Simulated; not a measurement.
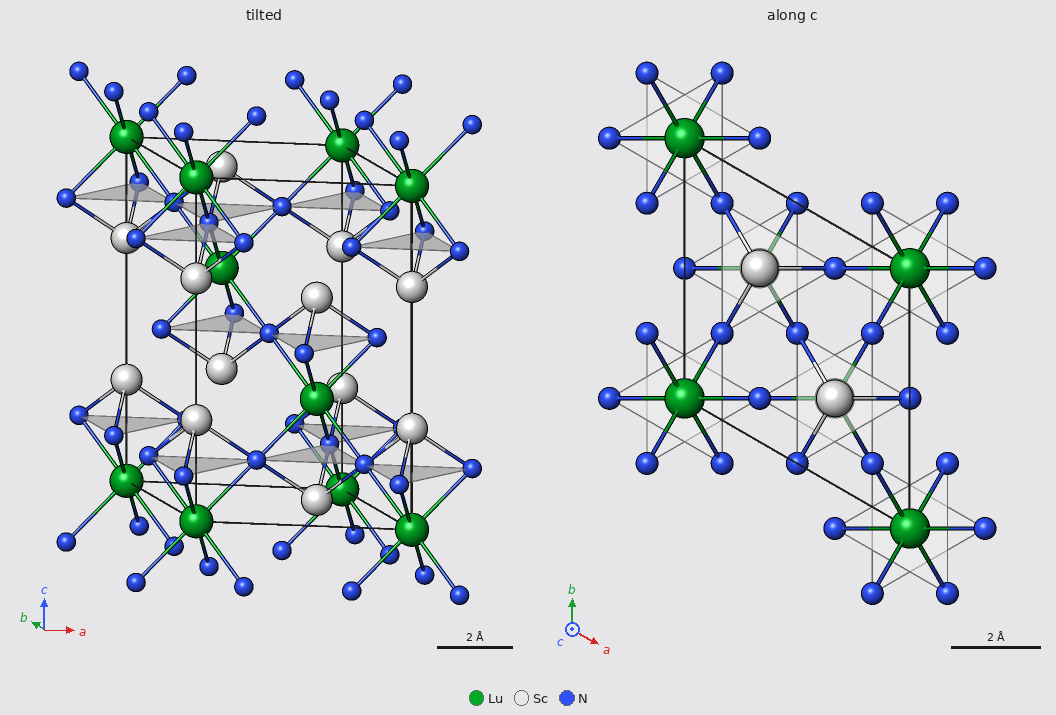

Polyhedral representation of a periodic structure, projected slightly off an axis and along the c axis. The wireframe shows the conventional unit cell. Some neighbours outside the box are added. Cell: a = 5.90 Å, b = 5.90 Å, c = 9.41 Å, α = 90.00°, β = 90.00°, γ = 120.00°.

Source of the structure: a structure type filled with these elements by a generator (whether the compound takes this form wasn't checked). Earlier steps of the study may have refined or changed the cell and positions. It was run through an electronic-structure code as a DFT input.

### Caption:

The stoichiometry is LuSc$_{2}$N$_{3}$. Space group R-3m (No. 166), lattice rhombohedral (trigonal R). The cell comprises 3 formula units: 3 Lu, 6 Sc, 9 N. The Lu atoms are each bonded to six N in a distorted octahedral arrangement at about 2.3 Å. Around each Sc lie three N in a trigonal pyramidal arrangement at about 2.1 Å. N is coordinated by two Lu and two Sc in a distorted square planar arrangement (about 2.3 Å to Lu, 2.1 Å to Sc). The bonds build a three-dimensional framework.

Setup: unnamed code, DFT PBE, scalar-relativistic, plane waves, PAW; 420 eV cutoff, k-points about 0.12 Å⁻¹ apart, Gaussian smearing of 0.1 eV, no spin polarisation.

### Predict the gap.

A metal: bands cross the Fermi level.

### How charged are the atoms, by the Bader scheme?

Lu +1.90 e; Sc +1.67 e; N -1.74 e.

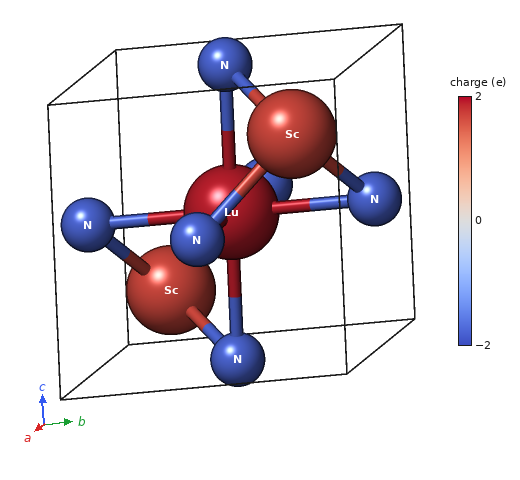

The atoms coloured by those charges. The run's cell of 6 atoms is drawn, so axes and origin can differ from the first picture.

### Are forces and stress small enough to call this relaxed?

Yes. All forces vanish to within 0.01 eV/Å. The pressure is 0.0 GPa, close to zero.

The PBE single point behind this (6 atoms in its input) took 3.2 min (wall time) on one thread of Arm Neoverse V1, with a peak memory of 1.1 GiB. Launch command: `dft run input.yaml --threads 1 --pin off --max-ram 2560MiB --backend cpu --events-out ev --progress --plain --runs-dir out`. The host was shared, so the time is rough. The program was a development build.
